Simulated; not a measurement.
# Tc of LuBi (Fm-3m) from its phonons, part 2 of 2

Each step names its level of theory.

So far, log mean phonon energy ħω_log (meV): step 2 (coupling and resistivity: PseudoDojo files, PBEsol PseudoDojo norm-conserving) 10.2; step 3 (coupling and resistivity: finite displacements, PBEsol) 10.2.

**4. Coupling and resistivity: spin–orbit coupling**

Spin–orbit coupling splits bands near the Fermi level of heavy elements; the run uses the base functional.

This step: DFT PBEsol, spin-orbit coupling, plane waves, PAW; PAW set soft_1.

input.yaml

```yaml
crystal:
  lattice:
    - [0.0, 3.0674092755, 3.0674092755]
    - [3.0674092755, 0.0, 3.0674092755]
    - [3.0674092755, 3.0674092755, 0.0]
  atoms:
    - { symbol: Lu, position: [0.5, 0.5, 0.5] }
    - { symbol: Bi, position: [0.0, 0.0, 0.0] }
kpoints:
  mp_grid: { grid: [12, 12, 12] }
hamiltonian:
  xc: pbesol
  pseudopotentials: { kind: paw_fr, paw: { folder: soft_1 }, xc_functional: pbe }
scf:
  occupations: { method: methfessel_paxton, width: 0.2 }
output:
  eigenvalues: true
magnetization:
  noncollinear: true
  spin_orbit: true
phonons:
  method: dfpt
  qmesh: [4, 4, 4]
  temperatures: { t_max: 1000, t_step: 50 }
  qpath:
    path:
      - [[0.0, 0.0, 0.0], [0.5, 0.0, 0.5], [0.625, 0.25, 0.625]]
      - [[0.375, 0.375, 0.75], [0.0, 0.0, 0.0], [0.5, 0.5, 0.5], [0.5, 0.25, 0.75], [0.5, 0.0, 0.5]]
    npoints: 6
  electrical_resistivity:
    mesh: [16, 16, 16]
    temperatures: [20.0, 50.0, 80.0, 100.0, 150.0, 200.0, 273.0, 300.0, 400.0, 500.0, 600.0, 800.0]
  superconductivity: { mesh: [16, 16, 16], eliashberg_equations: false }
```

Started as:

```
> dft run input.yaml --threads 16 --pin off --max-ram 92160MiB --backend cuda --events-out ev --progress --plain --runs-dir out --max-vram 78GiB
```

Numbers of over 12 decimals in the logs are rounded to 6 here.

The log of the run:

```text
[...]
non-collinear run that drives no moment, with spin-orbit: no starting moment large enough to seed its density (crystal.atoms[].spin), no starting occupations that ask for one, no magnetisation constraint and no magnetic field, so the semilocal B_xc is pinned to zero
concurrent solve slots: 15 of 16 are kept, ahead of what memory takes: no pass of the eigensolver takes more rounds on 15
[...]
Crystal: 2 atoms, lattice volume = 57.723 Å³
Basis set: ecut = 420 eV, 1139 PW (Γ), exchange–correlation on 60×60×60 points (8 copies of the dense FFT grid, shifted against one another)
Bands: 48, of which v1, the nominal top of the filled ones, is band 40 counted from 1 (39 counted from 0)
Symmetry: 48 space group operations + 48 with time reversal
k-points: 72 of 1728
Projection manifold: j_resolved (fully-relativistic pseudo-atomic orbitals)
[...]
SCF iter   1: F=—  HF=-26916.377664 eV  |F-HF|=—  |Δ(HF+E_count)|=         —  Δρ=4.88e-2  dr2=1.71e0  dr2_m=0.00e0 (ungated)  ethr=3.10e-3  |M|=0.00e0 ∫|m|=0.00e0 μB  |m|>n=0.0e0 m-floor=0.0e0 τ_xc=0.0e0  β_m=0.30  ⟨swp⟩=7.7  Hψ=9447  notcnv=0
[...]
spin=Noncollinear: Kerker preconditioning applied to the charge; magnetization (m_x, m_y, m_z) channels mix plain (no charge-response kernel on spin).
SCF iter   2: F=—  HF=-26916.028868 eV  |F-HF|=—  |Δ(HF+E_count)|=   3.49e-1  S|Δr|=    0.00e0  Δρ=3.29e-2  dr2=7.99e-1  dr2_m=0.00e0 (ungated)  ethr=3.10e-3  |M|=0.00e0 ∫|m|=0.00e0 μB  |m|>n=0.0e0 m-floor=0.0e0 τ_xc=0.0e0  β_m=0.51  ⟨swp⟩=2.9  Hψ=3106  notcnv=0  defer=152
[...]
SCF iter  13: F=-26915.803170 eV  HF=-26915.803170 eV  |F-HF|=3.64e-12  |Δ(HF+E_count)|=  1.09e-11  S|Δr|=    0.00e0  Δρ=3.97e-8  dr2=3.68e-13  dr2_m=0.00e0 (ungated)  ethr=1.00e-12  |M|=0.00e0 ∫|m|=0.00e0 μB  |m|>n=0.0e0 m-floor=0.0e0 τ_xc=0.0e0  ⟨swp⟩=16.7  Hψ=13749  notcnv=0
SCF 1 converged in 13 iterations: F = -26915.803170 eV  dr2 = 3.68e-13
[...]
Projection manifold: j_resolved (fully-relativistic pseudo-atomic orbitals)
[...]
SCF 2 converged in 2 iterations: F = -26915.803170 eV  dr2 = 1.05e-12
[...]
SCF 3 converged in 13 iterations: F = -26915.803170 eV  dr2 = 3.64e-13
[...]
SCF converged after 13 iterations
[...]
vibrations of 64 cells: unjudged by the run; compare a larger repeat
[...]
--- Superconductivity: potentials and phonons of a 4×4×4 supercell ---
  pairing by harmonic phonons, in the closed forms alone; spin fluctuations are left out
           mesh         λ    ħω_log (meV)  μ* declared at (meV)
       16×16×16    0.1536           9.551               11.651
          8×8×8    0.1393           9.565               11.577
          4×4×4    0.2473           9.277               11.250
  λ by the species' shares of the modes' patterns: Lu 0.0774, Bi 0.0762
[...]
0.08      0.000         0.000             -             -             -             -              -
      0.10      0.000         0.000             -             -             -             -              -
      0.12      0.000         0.000             -             -             -             -              -
      0.13      0.000         0.000             -             -             -             -              -
      0.14      0.000         0.000             -             -             -             -              -
      0.16          -             -             -             -             -             -              -
      0.20          -             -             -             -             -             -              -
[...]
vibrations of 64 cells: unjudged by the run; compare a larger repeat
[...]
```

Wall time 2.8 min (1 × NVIDIA GB200 with 16 threads of Arm Neoverse V2, shared host); peak memory 17 GiB.

Numbers from this step:

- zero point energy: 0.03219 eV/cell
- highest frequency on the path or at a solved wavevector: 126.8 cm⁻¹
- Debye temperature (second moment): 171 K
- resistivity at 300 K: 24.94 μΩ cm
- coupling constant λ: 0.1536
- density of states at the Fermi level: 0.1857 states/eV a spin and cell
- log mean phonon energy ħω_log: 9.551 meV
- transport coupling constant λ_tr: 0.1677, 0.1677, 0.1677 (xx, yy, zz)
- Drude plasma energy: 2.809, 2.809, 2.809 eV (xx, yy, zz)
- resistivity times mean free path: 44.16, 44.16, 44.16 × 10⁻¹⁶ Ω m² (xx, yy, zz)
- second-moment phonon energy ħω₂: 11.65 meV
- coupling λ by branch: 0.023, 0.0205, 0.0227, 0.0304, 0.0317, 0.0253 (branches by rank of frequency)

An empty cell: under 1 mK by a formula, or no transition down to the floor of the Eliashberg search. Transition temperatures:

| μ* | McMillan Tc (K) | Allen–Dynes Tc (K) |
| --- | --- | --- |
| 0.08 | - | - |
| 0.1 | - | - |
| 0.12 | - | - |
| 0.13 | - | - |
| 0.14 | - | - |
| 0.16 | - | - |
| 0.2 | - | - |

The Eliashberg function α²F has structure finer than the step of the table below, so its rows give means over 1 meV, whole bins alone (the curve runs from 0.061 to 15.7 meV). Peaks (meV: height): α²F 5.0: 0.0797, 15.0: 0.648; α²F tr 4.6: 0.0947, 14.6: 0.564, 15.0: 0.715.

Eliashberg function α²F against phonon energy; means over each step:

| phonon energy (meV) | α²F | α²F tr |
| --- | --- | --- |
| 1 | 2.1e-4 | 4.6e-5 |
| 2 | 0.00157 | 9.6e-4 |
| 3 | 0.00386 | 0.00344 |
| 4 | 0.0114 | 0.0139 |
| 5 | 0.0621 | 0.0715 |
| 6 | 0.0328 | 0.0371 |
| 7 | 0.0222 | 0.0251 |
| 8 | 0.0178 | 0.0188 |
| 9 | 0.0156 | 0.0150 |
| 10 | 0.0157 | 0.0141 |
| 11 | 0.0154 | 0.0135 |
| 12 | 0.0144 | 0.0144 |
| 13 | 0.0449 | 0.0418 |
| 14 | 0.197 | 0.215 |
| 15 | 0.368 | 0.415 |

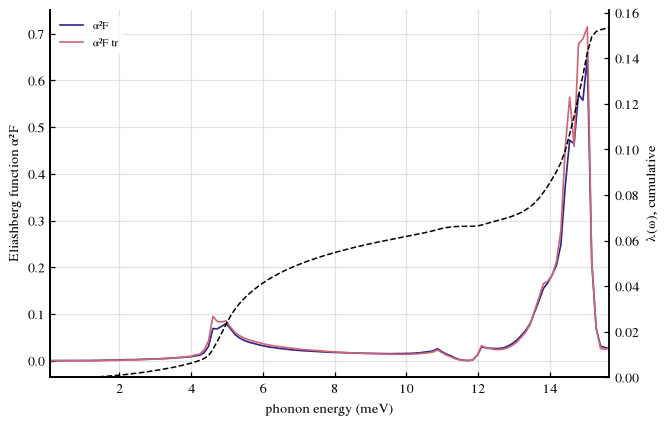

Eliashberg function α²F against phonon energy. The dashed line is the running λ.

The Eliashberg function α²F has structure finer than the step of the table below, so its rows give means over 1 meV, whole bins alone (the curve runs from 0.061 to 15.7 meV). Peaks (meV: height): α²F 5.0: 0.0797, 15.0: 0.648; Lu 5.0: 0.0409, 15.0: 0.331; Bi 5.0: 0.0388, 15.0: 0.317.

Table of Eliashberg function α²F by phonon energy; means over each step:

| phonon energy (meV) | α²F | Lu | Bi |
| --- | --- | --- | --- |
| 1 | 2.1e-4 | 8.6e-5 | 1.1e-4 |
| 2 | 0.00157 | 7.3e-4 | 8.4e-4 |
| 3 | 0.00386 | 0.00184 | 0.00204 |
| 4 | 0.0114 | 0.00560 | 0.00582 |
| 5 | 0.0621 | 0.0318 | 0.0303 |
| 6 | 0.0328 | 0.0169 | 0.0158 |
| 7 | 0.0222 | 0.0116 | 0.0106 |
| 8 | 0.0178 | 0.00927 | 0.00855 |
| 9 | 0.0156 | 0.00812 | 0.00744 |
| 10 | 0.0157 | 0.00851 | 0.00717 |
| 11 | 0.0154 | 0.00907 | 0.00636 |
| 12 | 0.0144 | 0.00447 | 0.00995 |
| 13 | 0.0449 | 0.0198 | 0.0251 |
| 14 | 0.197 | 0.0979 | 0.0989 |
| 15 | 0.368 | 0.189 | 0.179 |

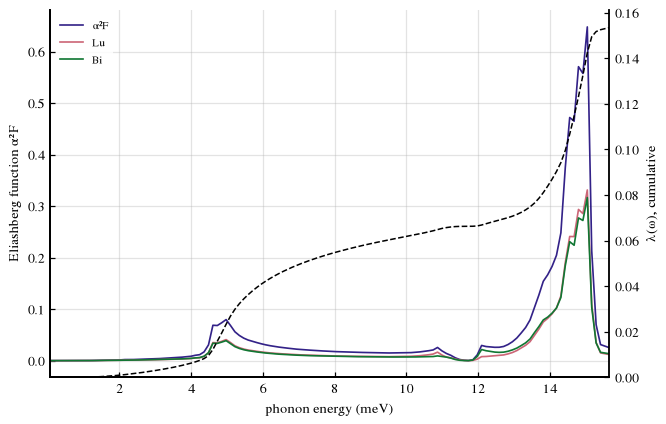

Eliashberg function α²F, plotted against phonon energy. The dashed line is the running λ.

**5. Results**

| Quantity | Value |
| --- | --- |
| meshes | q 4×4×4, k 12×12×12, scattering 16×16×16 |
| coupling constant λ | 0.154 |
| log mean phonon energy ħω_log | 9.55 meV |

What this shows: In the last run (PBEsol, spin–orbit coupling, q 4×4×4, k 12×12×12, scattering 16×16×16), with λ = 0.15 and ħω_log = 9.55 meV, Tc at μ* = 0.13 is under 1 mK by the formulas. In that run Allen and Dynes's formula gives no transition above 0.05 K at μ* = 0.10 or more. By the run's own test λ is not converged in the fine mesh: it moves by 9 % between the two finest. The run's transport test calls it not converged in the mesh; ρ(300 K) moves by 32 % in the component that moves most. Over the runs, λ takes the values 0.128, 0.128 and 0.154, in the order shown. μ* is a typed number, phonons are harmonic, and spin fluctuations are left out; with λ this near or under μ*(1 + 0.62 λ), the formulas give Tc only to its order of magnitude, or none.

[Logs are printed without paths, hosts, clocks, repeated set-up lines and the standing remarks that a program may print on its own settings, such as how far it seeks lower states.]

[Hosts, paths, dates, database ids (printed as entryN), source tags and the programs' standing remarks are cut or masked in the printed files.]
